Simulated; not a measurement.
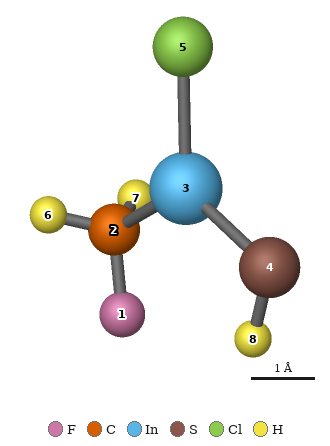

Figure 1. The structure as given in the input (ball-and-stick view, seen at a tilt; atoms are numbered from 1 in the order of the input). Sticks mark near contacts.

**Molecular dynamics of CH3ClFInS (part 1 of 3)**

- system: CH3ClFInS, SMILES F[CH2][In]([SH])[Cl]
- method: RKS PBE/def2-SVP

The geometry comes from this level: PBE0-D4/def2-TZVP. Figures and captions count atoms from 1; the log counts them from 0 in places.

Input:
```yaml
crystal:
  periodic: [false, false, false]
  atoms:
    - {symbol: F, position_ang: [-0.713790, 0.657417, 1.783183]}
    - {symbol: C, position_ang: [-0.108438, 1.182982, 0.658117]}
    - {symbol: In, position_ang: [0.298087, -0.386199, -0.783519]}
    - {symbol: S, position_ang: [-0.155882, -2.703279, -0.629502]}
    - {symbol: Cl, position_ang: [1.325148, 0.230752, -2.787047]}
    - {symbol: H, position_ang: [0.826311, 1.667243, 0.950732]}
    - {symbol: H, position_ang: [-0.770900, 1.929861, 0.214032]}
    - {symbol: H, position_ang: [-0.700546, -2.578777, 0.594005]}
basis:
  gaussian: {orbitals: def2-SVP}
hamiltonian: {xc: {name: PBE}}
md: {timestep: 0.5 fs, n_steps: 50, ensemble: nvt_nose_hoover, temperature: 1000, initial_velocities: maxwell_boltzmann, seed: 607}
```

Hardware: 4 threads of Intel Xeon @ 2.50GHz, 15 GiB of memory available, shared host.

Run as:
```bash
dft run in.yaml --threads 4 --pin off --events-out ev --progress --plain --max-ram 10444MiB
```

What the program printed:
```
Functional definition: PBE
  name "PBE"
  cite "Perdew, Burke & Ernzerhof, Phys. Rev. Lett. 77, 3865 (1996) doi:10.1103/PhysRevLett.77.3865"
  parent pbe
  parameter kappa = 0.804
  parameter beta = 0.06672455060314922
  exchange = pbe_x(kappa = kappa, mu = beta*pi^2/3)
  correlation = pbe_c(beta = beta)
1196 factors; their error is unknown
mean field evaluation 1: about -32306.9093 eV, gradient 4.5e1 eV
mean field evaluation 2: about -32297.3723 eV, gradient 7.0e1 eV
mean field evaluation 4: about -32312.2694 eV, gradient 4.5e0 eV
mean field evaluation 8: about -32312.3277 eV, gradient 1.9e-1 eV
mean field evaluation 16: about -32312.2710 eV, gradient 2.6e-4 eV
mean field -32312.27096462 eV, -1187.4540559058 hartree, gradient 4.4e-5 eV, S^2 0.000000; 0 other end points of the search recorded, 0 dependent functions left out
the calculation of the forces begins
reference -32312.27100943 eV, -1187.4540575528 hartree; 36, 36 occupied and 69, 69 virtual orbitals, 1196 factors
md step     0: t =     0.00 fs  T =  1000.0 K  F+E_penalty+E_count = -32312.27096462 eV  E_kin = 0.775560 eV  conserved = -32311.49540462 eV  (27 SCF iters)
these checks for a lower state are left out or cut short: starts, cluster_reference, orbital_swaps, neighbouring_geometries, increment
1196 factors; their error is unknown
mean field -32312.23234620 eV, -1187.4526367052 hartree, gradient 1.7e-5 eV, S^2 0.000000; 0 other end points of the search recorded, 0 dependent functions left out
the calculation of the forces begins
reference -32312.23239115 eV, -1187.4526383569 hartree; 36, 36 occupied and 69, 69 virtual orbitals, 1196 factors
md step     1: t =     0.50 fs  T =   950.9 K  F+E_penalty+E_count = -32312.23234620 eV  E_kin = 0.737507 eV  conserved = -32311.49483922 eV  (29 SCF iters)
[... from here on the SCF iterations and repeated set-up lines of each step are left out, up to the last step ...]
md step     2: t =     1.00 fs  T =   873.5 K  F+E_penalty+E_count = -32312.17103928 eV  E_kin = 0.677444 eV  conserved = -32311.49359752 eV  (29 SCF iters)
md step     3: t =     1.50 fs  T =   792.7 K  F+E_penalty+E_count = -32312.10689528 eV  E_kin = 0.614808 eV  conserved = -32311.49209597 eV  (29 SCF iters)
md step     4: t =     2.00 fs  T =   737.6 K  F+E_penalty+E_count = -32312.06309121 eV  E_kin = 0.572061 eV  conserved = -32311.49104976 eV  (29 SCF iters)
md step     5: t =     2.50 fs  T =   727.9 K  F+E_penalty+E_count = -32312.05549143 eV  E_kin = 0.564495 eV  conserved = -32311.49103435 eV  (29 SCF iters)
md step     6: t =     3.00 fs  T =   763.7 K  F+E_penalty+E_count = -32312.08428919 eV  E_kin = 0.592309 eV  conserved = -32311.49204492 eV  (29 SCF iters)
md step     7: t =     3.50 fs  T =   826.1 K  F+E_penalty+E_count = -32312.13409195 eV  E_kin = 0.640691 eV  conserved = -32311.49350122 eV  (29 SCF iters)
md step     8: t =     4.00 fs  T =   886.9 K  F+E_penalty+E_count = -32312.18237469 eV  E_kin = 0.687826 eV  conserved = -32311.49469217 eV  (29 SCF iters)
md step     9: t =     4.50 fs  T =   922.0 K  F+E_penalty+E_count = -32312.21006305 eV  E_kin = 0.715047 eV  conserved = -32311.49521054 eV  (29 SCF iters)
md step    10: t =     5.00 fs  T =   919.5 K  F+E_penalty+E_count = -32312.20794385 eV  E_kin = 0.713141 eV  conserved = -32311.49505176 eV  (29 SCF iters)
md step    11: t =     5.50 fs  T =   880.7 K  F+E_penalty+E_count = -32312.17717929 eV  E_kin = 0.683033 eV  conserved = -32311.49445044 eV  (30 SCF iters)
md step    12: t =     6.00 fs  T =   815.9 K  F+E_penalty+E_count = -32312.12606905 eV  E_kin = 0.632750 eV  conserved = -32311.49368067 eV  (30 SCF iters)
md step    13: t =     6.50 fs  T =   739.4 K  F+E_penalty+E_count = -32312.06595932 eV  E_kin = 0.573432 eV  conserved = -32311.49294636 eV  (30 SCF iters)
md step    14: t =     7.00 fs  T =   665.5 K  F+E_penalty+E_count = -32312.00802862 eV  E_kin = 0.516146 eV  conserved = -32311.49236108 eV  (30 SCF iters)
md step    15: t =     7.50 fs  T =   606.0 K  F+E_penalty+E_count = -32311.96138311 eV  E_kin = 0.469953 eV  conserved = -32311.49197021 eV  (30 SCF iters)
md step    16: t =     8.00 fs  T =   568.7 K  F+E_penalty+E_count = -32311.93220101 eV  E_kin = 0.441024 eV  conserved = -32311.49178281 eV  (30 SCF iters)
md step    17: t =     8.50 fs  T =   557.5 K  F+E_penalty+E_count = -32311.92348590 eV  E_kin = 0.432371 eV  conserved = -32311.49179335 eV  (30 SCF iters)
md step    18: t =     9.00 fs  T =   572.3 K  F+E_penalty+E_count = -32311.93509623 eV  E_kin = 0.443865 eV  conserved = -32311.49199271 eV  (28 SCF iters)
md step    19: t =     9.50 fs  T =   609.1 K  F+E_penalty+E_count = -32311.96390105 eV  E_kin = 0.472395 eV  conserved = -32311.49236308 eV  (30 SCF iters)
md step    20: t =    10.00 fs  T =   660.5 K  F+E_penalty+E_count = -32312.00411946 eV  E_kin = 0.512225 eV  conserved = -32311.49286463 eV  (30 SCF iters)
md step    21: t =    10.50 fs  T =   716.5 K  F+E_penalty+E_count = -32312.04803882 eV  E_kin = 0.555722 eV  conserved = -32311.49341959 eV  (30 SCF iters)
md step    22: t =    11.00 fs  T =   766.7 K  F+E_penalty+E_count = -32312.08731645 eV  E_kin = 0.594658 eV  conserved = -32311.49391094 eV  (30 SCF iters)
md step    23: t =    11.50 fs  T =   802.0 K  F+E_penalty+E_count = -32312.11482416 eV  E_kin = 0.622025 eV  conserved = -32311.49421740 eV  (30 SCF iters)
md step    24: t =    12.00 fs  T =   817.2 K  F+E_penalty+E_count = -32312.12648003 eV  E_kin = 0.633797 eV  conserved = -32311.49427899 eV  (30 SCF iters)
md step    25: t =    12.50 fs  T =   812.0 K  F+E_penalty+E_count = -32312.12208756 eV  E_kin = 0.629720 eV  conserved = -32311.49414815 eV  (30 SCF iters)
md step    26: t =    13.00 fs  T =   789.8 K  F+E_penalty+E_count = -32312.10452728 eV  E_kin = 0.612555 eV  conserved = -32311.49394059 eV  (30 SCF iters)
md step    27: t =    13.50 fs  T =   756.2 K  F+E_penalty+E_count = -32312.07804379 eV  E_kin = 0.586499 eV  conserved = -32311.49370058 eV  (30 SCF iters)
md step    28: t =    14.00 fs  T =   717.5 K  F+E_penalty+E_count = -32312.04748474 eV  E_kin = 0.556477 eV  conserved = -32311.49334915 eV  (30 SCF iters)
md step    29: t =    14.50 fs  T =   681.9 K  F+E_penalty+E_count = -32312.01914405 eV  E_kin = 0.528829 eV  conserved = -32311.49284102 eV  (30 SCF iters)
md step    30: t =    15.00 fs  T =   659.4 K  F+E_penalty+E_count = -32312.00104352 eV  E_kin = 0.511389 eV  conserved = -32311.49236562 eV  (30 SCF iters)
md step    31: t =    15.50 fs  T =   658.5 K  F+E_penalty+E_count = -32312.00006352 eV  E_kin = 0.510698 eV  conserved = -32311.49226698 eV  (30 SCF iters)
md step    32: t =    16.00 fs  T =   680.2 K  F+E_penalty+E_count = -32312.01713512 eV  E_kin = 0.527535 eV  conserved = -32311.49270415 eV  (30 SCF iters)
md step    33: t =    16.50 fs  T =   715.6 K  F+E_penalty+E_count = -32312.04511965 eV  E_kin = 0.554985 eV  conserved = -32311.49345869 eV  (30 SCF iters)
md step    34: t =    17.00 fs  T =   749.7 K  F+E_penalty+E_count = -32312.07200579 eV  E_kin = 0.581453 eV  conserved = -32311.49411662 eV  (30 SCF iters)
md step    35: t =    17.50 fs  T =   769.0 K  F+E_penalty+E_count = -32312.08696648 eV  E_kin = 0.596398 eV  conserved = -32311.49438745 eV  (30 SCF iters)
md step    36: t =    18.00 fs  T =   766.7 K  F+E_penalty+E_count = -32312.08480317 eV  E_kin = 0.594648 eV  conserved = -32311.49423965 eV  (30 SCF iters)
md step    37: t =    18.50 fs  T =   744.2 K  F+E_penalty+E_count = -32312.06667368 eV  E_kin = 0.577202 eV  conserved = -32311.49382441 eV  (28 SCF iters)
md step    38: t =    19.00 fs  T =   708.3 K  F+E_penalty+E_count = -32312.03803336 eV  E_kin = 0.549316 eV  conserved = -32311.49333624 eV  (30 SCF iters)
md step    39: t =    19.50 fs  T =   667.5 K  F+E_penalty+E_count = -32312.00575451 eV  E_kin = 0.517705 eV  conserved = -32311.49292781 eV  (30 SCF iters)
md step    40: t =    20.00 fs  T =   629.5 K  F+E_penalty+E_count = -32311.97576149 eV  E_kin = 0.488208 eV  conserved = -32311.49268504 eV  (30 SCF iters)
md step    41: t =    20.50 fs  T =   598.8 K  F+E_penalty+E_count = -32311.95164899 eV  E_kin = 0.464398 eV  conserved = -32311.49263096 eV  (30 SCF iters)
md step    42: t =    21.00 fs  T =   576.6 K  F+E_penalty+E_count = -32311.93428659 eV  E_kin = 0.447181 eV  conserved = -32311.49273284 eV  (30 SCF iters)
md step    43: t =    21.50 fs  T =   561.3 K  F+E_penalty+E_count = -32311.92231770 eV  E_kin = 0.435289 eV  conserved = -32311.49290554 eV  (30 SCF iters)
md step    44: t =    22.00 fs  T =   550.0 K  F+E_penalty+E_count = -32311.91347419 eV  E_kin = 0.426580 eV  conserved = -32311.49302391 eV  (30 SCF iters)
md step    45: t =    22.50 fs  T =   541.4 K  F+E_penalty+E_count = -32311.90646875 eV  E_kin = 0.419892 eV  conserved = -32311.49296470 eV  (30 SCF iters)
md step    46: t =    23.00 fs  T =   537.3 K  F+E_penalty+E_count = -32311.90275859 eV  E_kin = 0.416720 eV  conserved = -32311.49269225 eV  (30 SCF iters)
md step    47: t =    23.50 fs  T =   543.5 K  F+E_penalty+E_count = -32311.90690181 eV  E_kin = 0.421488 eV  conserved = -32311.49234370 eV  (30 SCF iters)
md step    48: t =    24.00 fs  T =   566.5 K  F+E_penalty+E_count = -32311.92434359 eV  E_kin = 0.439352 eV  conserved = -32311.49221426 eV  (30 SCF iters)
md step    49: t =    24.50 fs  T =   608.6 K  F+E_penalty+E_count = -32311.95700782 eV  E_kin = 0.471976 eV  conserved = -32311.49257509 eV  (30 SCF iters)
these checks for a lower state are left out or cut short: starts, cluster_reference, orbital_swaps, neighbouring_geometries, increment
1196 factors; their error is unknown
mean field -32311.99939344 eV, -1187.4440758491 hartree, gradient 1.9e-5 eV, S^2 0.000000; 0 other end points of the search recorded, 0 dependent functions left out
the calculation of the forces begins
reference -32311.99943941 eV, -1187.4440775386 hartree; 36, 36 occupied and 69, 69 virtual orbitals, 1196 factors
1196 factors; their error is unknown
mean field evaluation 416: about -32312.0568 eV, gradient 2.3e-1 eV
mean field -32311.99939344 eV, -1187.4440758491 hartree, gradient 1.9e-5 eV, S^2 0.000000; 1 other end points of the search recorded, 0 dependent functions left out
the calculation of the forces begins
reference -32311.99943941 eV, -1187.4440775386 hartree; 36, 36 occupied and 69, 69 virtual orbitals, 1196 factors
md step    50: t =    25.00 fs  T =   662.6 K  F+E_penalty+E_count = -32311.99939344 eV  E_kin = 0.513856 eV  conserved = -32311.49343857 eV  (28 SCF iters)
```

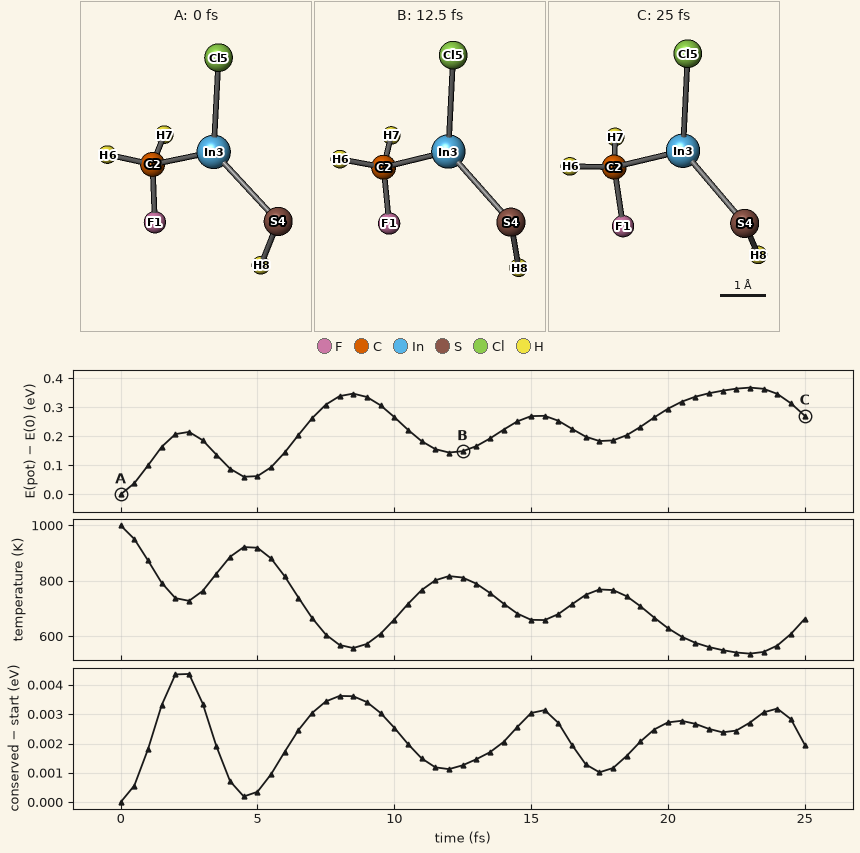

Figure 2. Frames of the molecular dynamics (ball-and-stick, seen at a tilt) above the curves, on which the letters mark them. The trajectory kept here has 51 frames over 25 fs. The temperature starts at 1000 K, ranges from 537 to 1000 K and averages 664 K over the second half. The potential energy ends 0.272 eV above its first value. The conserved quantity stays within 0.0044 eV. After an unweighted best fit of the last frame on the first, the root-mean-square displacement is 0.24 Å, and S4 has moved furthest (0.43 Å).

```
Total energy: -32311.99943941 eV, -1187.4440775386 hartree
Atom 0 at    -0.724560     0.592505     1.876024 Å, force     0.601916     0.604794    -1.147368 eV/Å
Atom 1 at     0.002821     1.195062     0.793301 Å, force     0.426109    -2.339451     2.046138 eV/Å
Atom 2 at     0.220407    -0.335893    -0.781902 Å, force     0.772051    -0.154557    -0.950325 eV/Å
Atom 3 at    -0.052638    -2.771660    -0.594683 Å, force    -0.950803     0.396860     0.384348 eV/Å
Atom 4 at     1.453958     0.164755    -2.920418 Å, force    -0.615970    -0.158629     1.063874 eV/Å
Atom 5 at     1.013671     1.452050     1.185149 Å, force    -0.021729    -0.059513    -0.237465 eV/Å
Atom 6 at    -0.494252     2.063402     0.474494 Å, force    -1.115642     1.770337    -0.749868 eV/Å
Atom 7 at    -1.252798    -2.651951     0.137378 Å, force     0.904068    -0.059840    -0.409333 eV/Å
Dipole moment:    -0.324751     0.356755     0.480883 e Å
```

Trajectory as extended XYZ (Å, eV, eV/Å), 51 frames, from step=0 to step=50:
```
8
Properties=species:S:1:pos:R:3:forces:R:3 step=0 time_fs=0.0 energy=-32312.27096 temperature=1000.0
F    -0.7138    0.6574    1.7832   -0.1020  -0.1488   0.1680
C    -0.1084    1.1830    0.6581   -0.2615  -0.3143   0.4542
In    0.2981   -0.3862   -0.7835   -0.0595   0.2252   0.2099
S    -0.1559   -2.7033   -0.6295    0.0833  -0.6649  -0.4183
Cl    1.3251    0.2308   -2.7870    0.2816   0.1502  -0.5562
H     0.8263    1.6672    0.9507    0.5960   0.2728   0.0526
H    -0.7709    1.9299    0.2140   -0.3322   0.4258  -0.3752
H    -0.7005   -2.5788    0.5940   -0.2058   0.0541   0.4650
8
Properties=species:S:1:pos:R:3:forces:R:3 step=1 time_fs=0.5 energy=-32312.23235 temperature=950.9
F    -0.7128    0.6572    1.7826   -0.1753  -0.2304   0.3218
C    -0.1083    1.1817    0.6628    0.2593  -0.6455   0.6088
In    0.2964   -0.3853   -0.7833   -0.0420   0.2321   0.1781
S    -0.1540   -2.7031   -0.6278    0.4297  -0.7495  -1.1622
Cl    1.3279    0.2295   -2.7900    0.2551   0.1311  -0.5023
H     0.8336    1.6587    0.9557    0.5050   0.2416   0.0149
H    -0.7606    1.9167    0.2268   -0.6908   0.8810  -0.6448
H    -0.7085   -2.6007    0.5628   -0.5410   0.1395   1.1856
8
Properties=species:S:1:pos:R:3:forces:R:3 step=2 time_fs=1.0 energy=-32312.17104 temperature=873.5
F    -0.7119    0.6569    1.7821   -0.2484  -0.3104   0.4761
C    -0.1081    1.1804    0.6677    0.7788  -0.9191   0.7424
In    0.2948   -0.3844   -0.7832   -0.0261   0.2384   0.1472
S    -0.1520   -2.7031   -0.6262    0.7956  -0.8107  -1.8811
Cl    1.3307    0.2283   -2.7931    0.2286   0.1121  -0.4485
H     0.8422    1.6507    0.9606    0.3737   0.1955  -0.0319
H    -0.7520    1.9057    0.2381   -1.0074   1.2922  -0.8848
H    -0.7177   -2.6223    0.5344   -0.8947   0.2020   1.8807
8
Properties=species:S:1:pos:R:3:forces:R:3 step=3 time_fs=1.5 energy=-32312.10690 temperature=792.7
F    -0.7110    0.6566    1.7816   -0.3202  -0.3879   0.6293
C    -0.1078    1.1788    0.6727    1.2246  -1.0801   0.8135
In    0.2932   -0.3835   -0.7830   -0.0116   0.2443   0.1170
S    -0.1500   -2.7031   -0.6248    1.1298  -0.8433  -2.4739
Cl    1.3334    0.2271   -2.7961    0.2023   0.0935  -0.3950
H     0.8516    1.6432    0.9655    0.2166   0.1423  -0.0824
H    -0.7458    1.8977    0.2472   -1.2256   1.5954  -1.0574
H    -0.7291   -2.6435    0.5106   -1.2160   0.2357   2.4490
```

The run behind this (8 atoms in its input) took 53 s (wall time) on 4 threads of Intel Xeon Platinum 8175M. The machine was shared with other jobs. The program was a development build.
